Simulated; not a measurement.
# Bands by layer and vacuum level of bilayer T-CoCl2

Wanted: the bands by layer, the work function or ionisation potential, and valence spectra of bilayer T-CoCl2.

Main program and level: unnamed code; DFT, r2SCAN, plane-wave PAW, default files, scalar-relativistic.

## 1. Set-up

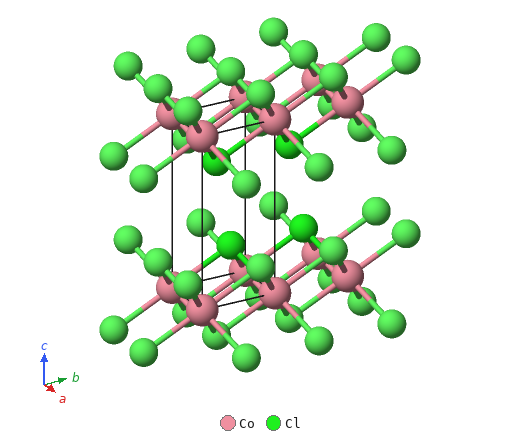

The cell as given, slightly off an axis (cobalt pink, chlorine green). 1×2×1 cells are drawn. Some periodic images of atoms are drawn too.

## 2. The crystal that the slab is cut from

The crystal itself, as given and without relaxation, is the reference for what the surface changes.

File input.yaml:

```yaml
crystal:
  lattice:
    - [3.5400119547, 0.0, 0.0]
    - [-1.7700059773, 3.0657402824, 0.0]
    - [0.0, 0.0, 5.97250627]
  atoms:
    - { symbol: Co, position: [0.0, 0.0, 0.0], spin: 2.0 }
    - { symbol: Cl, position: [0.3333333333, 0.6666666667, 0.22174488] }
    - { symbol: Cl, position: [0.6666666667, 0.3333333333, 0.77825512] }
magnetization:
  spin_polarized: true
kpoints:
  mp_grid: { grid: [12, 12, 8] }
scf:
  occupations: { method: fermi_dirac, width: 0.05 }
  n_extra_bands: 12
hamiltonian:
  xc: r2scan
  pseudopotentials: { kind: paw }
output:
  forces: true
  stress: true
  efg: { contact_densities: true }
  dos:
    projected: true
    de: 0.05
    e_range: [-30, 12]
    nscf_kmesh: { grid: [18, 18, 10] }
```

The run is started by

```console
$ dft run input.yaml --threads 4 --pin off --max-ram 8192MiB --backend cpu --events-out ev --progress --plain --runs-dir out
```

Numbers of over 12 decimals in the logs are rounded to 6 here.

Log:

```text
scf.n_extra_bands = 12 over 16 filled bands (N_el = 31.0): the run solves 28 bands
Engine: dft, x86_64-unknown-linux-gnu
Pseudopotentials: kind: paw
Pseudopotential: Co, paw, valence charge 17, recommended cutoff 500 eV (meta_gga), Co.paw
Pseudopotential: Cl, paw, valence charge 7, recommended cutoff 500 eV (meta_gga), Cl.paw
Functional definition: r2SCAN
  parameter k0 = 0.174
  parameter k1 = 0.065
  parameter a1 = 4.9479
  exchange = r2scan_x(k0 = k0, k1 = k1, a1 = a1)
  correlation = r2scan_c
Crystal: 3 atoms, lattice volume = 64.818 Å³
Basis set: ecut = 500 eV, 1653 PW (Γ), exchange–correlation on 108×108×180 points (64 copies of the dense FFT grid, shifted against one another)
Bands: 28, of which v1, the nominal top of the filled ones, is band 16 counted from 1 (15 counted from 0)
Symmetry: 12 space group operations
Space group: P-3m1 (ITA 164), of the structure as read, at distance tolerance 4.0e-5 Å
Magnetic group: BNS 164.85 (UNI 1315), of the structure as read, at distance tolerance 4.0e-5 Å
k-points: 131 of 1152
Non-local potential: Co, projectors of the file, l = 0: 3, l = 1: 2, l = 2: 3, l = 3: 1
Non-local potential: Cl, projectors of the file, l = 0: 2, l = 1: 2, l = 2: 2
PAW form: soft (Blöchl's): semilocal exchange-correlation on the pseudo side does not see the compensation charge
PAW frozen core: Co, regenerated for the run's functional (the file was generated under x = pbe(κ = 0.804, μ = 0.219515), c = pbe(β = 0.066725))
PAW frozen core: Cl, regenerated for the run's functional (the file was generated under x = pbe(κ = 0.804, μ = 0.219515), c = pbe(β = 0.066725))
PAW one-centre angular grid: Co, 590 points (default); XC on 160 Gauss nodes
PAW one-centre angular grid: Cl, 302 points (default); XC on 160 Gauss nodes
Initial density: superposition of atomic densities (chi_scale 0.1, normalization cell, long waves kept (reshape's long-wave potential 0.26 eV rms))
Starting moments: Σ|m| = 2 μB on 1 of 3 sites
Initial wavefunctions: pseudopotential atomic-orbital guess
Functional: x = r2scan, c = r2scan; τ floored in thin density (d = 2e-4 eV/Å³)
SCF iter   1: F=—  HF=-7301.737706 eV  |F-HF|=—  |Δ(HF+E_count)|=         —  Δρ=1.22e-1 (↑9.77e-2 ↓1.22e-1)  dr2=3.18e1  dr2_τ=6.66e-2  dr2_m=1.66e-1  M=1.793 μB ∫|m|=1.806 μB  β_m=1.00  ethr=3.10e-3  ⟨swp⟩=6.0  Hψ=35814  notcnv=0  defer=100
Mixer restart at iter 1: flushing history
preconditioner: auto → Kerker (q_TF=auto, 2.413 Å⁻¹)  [metal: Δε(μ)=0.001 eV  Ē_g=15.370 eV  σ=0.050 eV  W_gap=0.00  n_scr=22 (ndim 8)  ℏωp=22.1 eV  f_vac=0.125  D(μ)=7.56/eV (n_scr^D=98)]
spin=Collinear: Kerker preconditioning applied to the charge; magnetization (m = ρ↑ − ρ↓) channel mixes plain (no charge-response kernel on spin).
SCF iter   2: F=—  HF=-7301.468679 eV  |F-HF|=—  |Δ(HF+E_count)|=   2.69e-1  Δρ=4.66e-2 (↑4.66e-2 ↓2.63e-2)  dr2=5.18e0  dr2_τ=5.83e-2  dr2_m=2.70e-1  M=2.248 μB ∫|m|=2.286 μB  β_m=0.68  ethr=3.10e-3  ⟨swp⟩=3.0  Hψ=17669  notcnv=0  defer=1117  κ⁻¹=1.0e0(r=1)
SCF iter   3: F=—  HF=-7301.140563 eV  |F-HF|=—  |Δ(HF+E_count)|=   3.28e-1  Δρ=2.58e-2 (↑2.24e-2 ↓2.58e-2)  dr2=1.51e0  dr2_τ=1.63e-2  dr2_m=1.47e-1  M=2.504 μB ∫|m|=2.558 μB  β_m=1.00  ethr=3.10e-3  ⟨swp⟩=2.7  Hψ=11942  notcnv=0  defer=1389  κ⁻¹=2.5e-2(r=2)
SCF iter   4: F=—  HF=-7301.000385 eV  |F-HF|=—  |Δ(HF+E_count)|=   1.40e-1  Δρ=2.74e-2 (↑1.25e-2 ↓2.74e-2)  dr2=4.81e-1  dr2_τ=6.95e-3  dr2_m=9.64e-2  M=2.956 μB ∫|m|=3.001 μB  β_m=1.00  ethr=3.10e-3  ⟨swp⟩=2.2  Hψ=12223  notcnv=0  defer=1365  κ⁻¹=6.8e-3(r=3)
SCF iter   5: F=—  HF=-7301.433369 eV  |F-HF|=—  |Δ(HF+E_count)|=   4.33e-1  Δρ=1.47e-2 (↑1.47e-2 ↓7.17e-3)  dr2=2.32e-1  dr2_τ=2.77e-3  dr2_m=2.83e-2  M=3.000 μB ∫|m|=3.050 μB  β_m=1.00  ethr=1.55e-3  ⟨swp⟩=2.2  Hψ=13470  notcnv=0  defer=1341  κ⁻¹=4.6e-3(r=4)
SCF iter   6: F=—  HF=-7301.604714 eV  |F-HF|=—  |Δ(HF+E_count)|=         —  Δρ=8.53e-3 (↑5.11e-3 ↓8.53e-3)  dr2=1.34e-1  dr2_τ=3.37e-4  dr2_m=3.96e-3  M=3.000 μB ∫|m|=3.048 μB  β_m=1.00  ethr=7.47e-4  ⟨swp⟩=2.0  Hψ=9738  notcnv=0  defer=1333
Mixer restart at iter 6: flushing history
SCF iter   7: F=—  HF=-7301.630826 eV  |F-HF|=—  |Δ(HF+E_count)|=   2.61e-2  Δρ=6.05e-3 (↑4.94e-3 ↓6.05e-3)  dr2=1.02e-1  dr2_τ=3.94e-4  dr2_m=3.73e-4  M=3.000 μB ∫|m|=3.048 μB  β_m=1.00  ethr=4.34e-4  ⟨swp⟩=1.5  Hψ=8485  notcnv=0  defer=1333  κ⁻¹=1.0e0(r=1)
SCF iter   8: F=—  HF=-7301.655571 eV  |F-HF|=—  |Δ(HF+E_count)|=   2.47e-2  Δρ=2.20e-3 (↑2.20e-3 ↓2.20e-3)  dr2=1.79e-2  dr2_τ=1.03e-4  dr2_m=1.54e-4  M=3.000 μB ∫|m|=3.048 μB  β_m=1.00  ethr=3.28e-4  ⟨swp⟩=2.5  Hψ=12343  notcnv=0  defer=1333  κ⁻¹=3.8e-2(r=2)
[...]
SCF iter  12: F=—  HF=-7301.660049 eV  |F-HF|=—  |Δ(HF+E_count)|=   2.47e-4  Δρ=7.30e-4 (↑6.08e-4 ↓7.30e-4)  dr2=9.97e-4  dr2_τ=8.22e-6  dr2_m=1.27e-5  M=3.000 μB ∫|m|=3.049 μB  β_m=1.00  ethr=7.58e-6  ⟨swp⟩=1.5  Hψ=7737  notcnv=0  defer=1331  κ⁻¹=2.6e-4(r=6)
SCF iter  13: F=—  HF=-7301.660893 eV  |F-HF|=—  |Δ(HF+E_count)|=   8.44e-4  Δρ=3.05e-4 (↑2.93e-4 ↓3.05e-4)  dr2=7.73e-5  dr2_τ=1.54e-6  dr2_m=2.02e-6  M=3.000 μB ∫|m|=3.049 μB  β_m=1.00  ethr=3.21e-6  ⟨swp⟩=2.0  Hψ=10686  notcnv=0  defer=1331  κ⁻¹=1.3e-4(r=7)
SCF iter  14: F=—  HF=-7301.660968 eV  |F-HF|=—  |Δ(HF+E_count)|=   7.57e-5  Δρ=1.91e-4 (↑1.74e-4 ↓1.91e-4)  dr2=4.31e-5  dr2_τ=6.60e-7  dr2_m=5.00e-7  M=3.000 μB ∫|m|=3.049 μB  β_m=1.00  ethr=2.49e-7  ⟨swp⟩=2.8  Hψ=11268  notcnv=0  defer=1331  κ⁻¹=4.0e-5(r=8)
SCF iter  15: F=—  HF=-7301.660979 eV  |F-HF|=—  |Δ(HF+E_count)|=   1.07e-5  Δρ=1.24e-4 (↑8.58e-5 ↓1.24e-4)  dr2=9.80e-6  dr2_τ=3.40e-7  dr2_m=3.65e-7  M=3.000 μB ∫|m|=3.050 μB  β_m=1.00  ethr=1.39e-7  ⟨swp⟩=2.3  Hψ=11371  notcnv=0  defer=1331  κ⁻¹=1.9e-5(r=8)
SCF iter  16: F=—  HF=-7301.660988 eV  |F-HF|=—  |Δ(HF+E_count)|=   8.78e-6  Δρ=7.87e-5 (↑6.30e-5 ↓7.87e-5)  dr2=4.10e-6  dr2_τ=1.36e-7  dr2_m=5.60e-8  M=3.000 μB ∫|m|=3.049 μB  β_m=1.00  ethr=3.16e-8  ⟨swp⟩=1.9  Hψ=9677  notcnv=0  defer=1331  κ⁻¹=4.8e-5(r=8)
SCF iter  17: F=—  HF=-7301.660994 eV  |F-HF|=—  |Δ(HF+E_count)|=   5.87e-6  Δρ=2.53e-5 (↑2.04e-5 ↓2.53e-5)  dr2=5.55e-7  dr2_τ=1.06e-8  dr2_m=6.05e-8  M=3.000 μB ∫|m|=3.049 μB  β_m=1.00  ethr=1.32e-8  ⟨swp⟩=2.0  Hψ=11245  notcnv=0  defer=1331  κ⁻¹=2.2e-5(r=8)
SCF iter  18: F=—  HF=-7301.660994 eV  |F-HF|=—  |Δ(HF+E_count)|=   2.76e-7  Δρ=8.37e-6 (↑7.68e-6 ↓8.37e-6)  dr2=5.91e-8  dr2_τ=4.85e-9  dr2_m=1.25e-9  M=3.000 μB ∫|m|=3.049 μB  β_m=1.00  ethr=1.79e-9  ⟨swp⟩=2.2  Hψ=11452  notcnv=0  defer=1331  κ⁻¹=3.8e-6(r=8)
SCF iter  19: F=-7301.660994 eV  HF=-7301.660994 eV  |F-HF|=3.18e-8  |Δ(HF+E_count)|=   8.26e-8  Δρ=7.22e-6 (↑5.17e-6 ↓7.22e-6)  dr2=3.64e-8  dr2_τ=2.17e-9  dr2_m=2.01e-9  M=3.000 μB ∫|m|=3.049 μB  ethr=1.91e-10  ⟨swp⟩=8.2  Hψ=37953  notcnv=0
SCF 1 converged in 19 iterations: F = -7301.660994 eV  dr2 = 3.64e-8
  greatest PAW one-centre occupation: 1.007 electrons in one spin orbital (limit 2), on the Co atom at site 0 (counted from 0), in its partial waves of l = 1
Symmetry: 4 space group operations
k-points: 320 of 1152
Initial density: read from a saved state, or passed on in memory by an earlier SCF of this step, an earlier step, the calling program or the single point that the run made first
Starting moments: Σ|m| = 2 μB on 1 of 3 sites; this step starts from the density that it was given
iter 1 solved again at ethr=1.07e-10 eV; its pass at ethr=3.23e-6 eV (dr2=3.31e-8 eV) is discarded
SCF iter   1: F=—  HF=-7301.660994 eV  |F-HF|=—  |Δ(HF+E_count)|=         —  Δρ=7.23e-6 (↑5.17e-6 ↓7.23e-6)  dr2=3.64e-8  dr2_τ=2.17e-9  dr2_m=2.02e-9  M=3.000 μB ∫|m|=3.049 μB  ethr=1.07e-10  ⟨swp⟩=1.0  Hψ=193137  notcnv=0
preconditioner: auto → Resta (q_TF=auto, 2.413 Å⁻¹)  ε∞=3.1  [insulator: Δε(μ)=1.534 eV  Ē_g=15.393 eV  σ=0.050 eV  W_gap=1.00  n_scr=22 (ndim 8)  ℏωp=22.1 eV  f_vac=0.157  D(μ)=0.00/eV (n_scr^D=0)  ε∞_Penn≈3.1]
spin=Collinear: Resta preconditioning applied to the charge; magnetization (m = ρ↑ − ρ↓) channel mixes plain (no charge-response kernel on spin).
an SCF along what the orbitals of the run's state read of its open shells (or to have them read: on a GPU, or by another smearing), with 8 of the crystal's symmetry operations given up (320 k-points in place of 131), reached no lower state that the run goes on to. This is no proof of a minimum
this state was not tested for a lower state beside it, because the mixer in use, unlike msr1, does not test its closes by its own steps (another_mixer; see scf.mixing.algorithm and scf.lower_state_search)
NSCF: frozen V_eff on 330 k-points
SCF converged after 19 iterations
Magnetization: 3.0000 μB (17.0000 up, 14.0000 down)
Absolute magnetization: 3.0469 μB (∫|ρ↑−ρ↓|, with the PAW one-centre terms)
Spin contamination: 0.0062 ħ² per cell (⟨S²⟩ above its minimum at these occupations)
Per-site moments (μB) at R_I (Å): [(2.606524, 1.004604), (0.142177, 1.004604), (0.142177, 1.004604)]
Free energy (F): -7301.660994 eV
Harris-Foulkes:  -7301.660994 eV  (|F-HF|=3.18e-8)
Internal energy: -7301.660994 eV  (E = F + TS)
E sigma→0 (E₀):  -7301.660994 eV
Entropy (-TS):   -0.000000 eV (-0.000 meV/atom)
Fermi energy:    5.191608 eV
--- Per-component energies (eV) ---
  E_band       = -533.401329
  E_kinetic    = 763.983770
  E_local      = -5581.364358  (includes V_loc(G=0)·N_el)
  E_nonlocal   = 525.230141
  E_hartree    = 2363.059836
  E_xc         = -361.454217
  E_vxc        = -491.914434  (∫ρ·V_xc dr)
  E_paw        = -2861.605447  (= ΣΔE_a)
  E_vpaw       = -503.321414  (= ΣTr[D̂ρ^β])
  E_aug_tail   = 0.000106  (compensation charges beyond the density's cutoff)
  E_vtau       = 27.855178  (kinetic-family band-sum trace: ∫τ·v_τ [+ j·A + Jᵃ·Aᵃ] dr)
  E_ewald      = -2148.942806
  E_core_change = -0.568020  (= ΣΔE_core)
  E_smearing   = -0.000000  (= −TS)
  E_closure    = 0.000000  (closes the sum)
  Σ components = -7301.660994   (vs F -7301.660994, Δ=0.00e0)
--- Forces (eV/Å), atoms counted from 1 ---
  atom   1  Co    -0.00000000     0.00000000     0.00000000
  atom   2  Cl    -0.00000000     0.00000000    -0.00909066
  atom   3  Cl     0.00000000    -0.00000000     0.00909066
  max |Σ_I F_I| component: 2.78e-17 eV/Å
--- Stress (GPa, compression-positive) ---
        0.221094       0.000000      -0.000000
        0.000000       0.221094       0.000000
       -0.000000       0.000000      -0.014947
  P = ⅓ Tr σ = 0.1424 GPa (1.424 kbar)
--- PAW observables at the nuclei: V_zz in 10²¹ V/m², potentials from the cell's mean, atoms counted from 1 ---
  atom   1  Co V_zz =    +9.744087   η = 0.0000   by run symmetry: allowed
            electrostatic potential = -3379.082687 V   contact ρ = 114561.196947 e/Å³   contact ρ_s (e/Å³): all electrons -2.248101, valence +4.823589
  atom   2  Cl V_zz =    -2.074244   η = 0.0000   by run symmetry: allowed
            electrostatic potential = -1773.841139 V   contact ρ = 24061.593396 e/Å³   contact ρ_s (e/Å³): all electrons +1.400567, valence +1.266344
  atom   3  Cl V_zz =    -2.074244   η = 0.0000   by run symmetry: allowed
            electrostatic potential = -1773.841139 V   contact ρ = 24061.593396 e/Å³   contact ρ_s (e/Å³): all electrons +1.400567, valence +1.266344
--- Band table (eV; the first three rows and the last of 262) ---
  k-point 0 ↑: bands = [... 12 lower, 2.6545, 2.6545, 2.7768, 4.0308, 4.0308, 9.3089, 10.8710, 14.0495, ... 8 higher]
  k-point 1 ↑: bands = [... 12 lower, 2.6479, 2.6479, 2.6621, 4.0380, 4.0380, 9.4499, 10.8860, 14.0307, ... 8 higher]
  k-point 2 ↑: bands = [... 12 lower, 2.3727, 2.6320, 2.6320, 4.0550, 4.0550, 9.8085, 10.9181, 13.9871, ... 8 higher]
  k-point 130 ↓: bands = [... 12 lower, 4.3134, 4.3134, 5.9653, 7.1851, 7.1851, 12.1201, 13.2478, 13.2478, ... 8 higher]
```

Run time: 54 s. Hardware: 4 threads of AMD EPYC 7B13 (Zen 3), shared host; peak memory 2.2 GiB.

Numbers from this step:

| Property | Result |
| --- | --- |
| free energy | -7301.6610 eV |
| Fermi energy | 5.192 eV |
| gap by band count | 1.534 eV |
| magnetization | 3.000 μB |
| absolute magnetization | 3.047 μB |
| site moments | 2.607, 0.1422, 0.1422 μB |
| symmetry operations | 12 |
| pressure | 0.1424 GPa |
| zero of energy | Fermi level |
| share of occupied states in no projected shell | 0.0067 of the occupied states in the window |
| DOS at the Fermi level | 0 states/eV/cell |

Maxima picked by a test of local sharpness, so broad peaks and shoulders can be missing; peaks within 0.45 eV of a curve's cut are left out. Valence peaks, by row:

```
photon energy (eV)  binding energy (eV)  height (% of the maximum within 13 eV)  main shell  its share (%)
              21.2                  5.2                                   68.95       Cl 3p          88.15
              21.2                  3.7                                     100       Cl 3p          92.16
              21.2                  2.7                                   55.11       Cl 3p          77.07
              21.2                  1.4                                   54.86       Cl 3p          78.22
               150                15.95                                   18.13       Cl 3s          90.63
               150                 5.25                                   65.18       Co 3d          71.11
               150                  3.7                                   72.24       Co 3d          60.66
               150                 2.65                                   84.33       Co 3d          84.51
               150                 1.25                                     100       Co 3d          89.37
               150                  0.9                                   86.08       Co 3d          95.99
               250                15.95                                   24.19       Cl 3s          92.88
               250                 5.25                                   67.76       Co 3d          66.86
               250                  3.7                                    76.6       Co 3d          55.92
               250                 2.65                                   85.18       Co 3d          81.77
               250                 1.25                                     100       Co 3d          87.35
               250                  0.9                                   84.88       Co 3d          95.16
              1487                15.95                                     148       Cl 3s          98.44
              1487                  5.2                                   81.65       Cl 3p          54.89
              1487                  3.7                                     100       Cl 3p          67.96
              1487                 2.65                                   81.71       Co 3d          60.51
              1487                  1.3                                   89.24       Co 3d          66.97
              1487                  0.9                                   65.91       Co 3d          86.98
              5415                15.95                                     536       Cl 3s          98.93
              5415                  5.5                                    86.6       Cl 3p          55.58
              5415                 5.25                                   88.83       Cl 3p          57.38
              5415                  3.7                                     100       Cl 3p          78.73
              5415                  2.7                                   65.31       Cl 3p          55.55
              5415                  1.3                                   67.25       Cl 3p          48.71
```

Recipe: projected DOS times atomic cross section and asymmetry factor (unpolarised light, 54.7° from the beam), occupied states only, Fermi edge at 77 K, a Lorentzian width of 0.1 eV growing by 0.03 eV per eV of binding energy, and a resolution of 0.15 eV. Curves are cut 10 eV under the photon energy, above any shell that the free atom's threshold puts out of reach, or at the lower edge of the window: 11.2 eV at 21.2 eV, 18.6 eV at 150 eV, 18.6 eV at 250 eV, 18.6 eV at 1486.7 eV and 18.6 eV at 5414.7 eV. Matrix elements of the solid and inelastic losses aren't modelled, nor non-dipole terms, which matter above 3 keV.

Share of each shell in the spectrum's area (%), by photon energy:

```
shell  21.2 eV  150 eV  250 eV  1486.7 eV  5414.7 eV
Co 4s      0.0     0.2     0.2        1.4        3.6
Co 3d     14.5    70.4    65.4       29.3        7.6
Cl 3s      0.0     6.9     9.0       36.8       69.3
Cl 3p     85.4    22.5    25.3       32.4       19.4
```

This run is spin-polarised, with a net moment of 3.00 μB a cell.

(Part 1 of 3 ends here.)

[Logs are printed without paths, hosts, clocks, repeated set-up lines and the standing remarks that a program may print on its own settings, such as how far it seeks lower states.]

[Hosts, paths, dates, database ids (printed as entryN), source tags and the programs' standing remarks are cut or masked in the printed files.]

[Maps of the electrostatic potential energy from the program leave out the sawtooth potential of an applied field or a dipole correction, so their vacuum need not be flat; work functions include it.]
